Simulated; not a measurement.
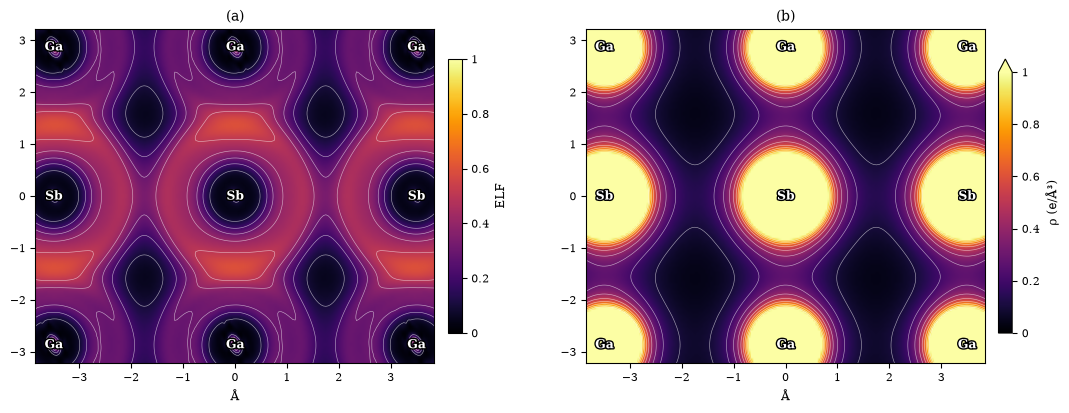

The picture shows: GaSb. (a) ELF; (b) valence charge density (pseudo) on the (010) plane of the conventional cell.

Space group Immm; a structure from a database of computed crystals, not necessarily the ambient phase; computed pressure about −7 GPa in this cell; PAW files of the earlier set (soft_1).

Theory: DFT LDA, scalar-relativistic, plane waves, PAW.

Core electrons are frozen (PAW), and the valence fields are smoothed inside the atomic spheres.

**What do the fields say about this system?**

Atoms in the plane: Ga and Sb. Ga–Sb (2.87 Å): ρ at the midpoint is about 0.28 e/Å³; the ELF reaches about 0.60 near the midpoint. Between the atoms the lowest density in this plane is 0.04 e/Å³. The features right at Ga lie inside the PAW spheres, where the map follows smoothed inner orbitals and isn't to be read closely.

**Does the calculation make it a metal, or give it a gap?**

It is gapless in this calculation (a metal or semimetal).

Cost: the LDA single point behind this (2 atoms in its input) took 51 s on 2 threads of Arm Neoverse N1, with a peak memory of 0.82 GiB. Launch command: `dft run input.yaml --threads 2 --pin off --max-ram 4096MiB --backend cpu --events-out ev --progress --plain --runs-dir out`. The host was shared, and the program was a development build.
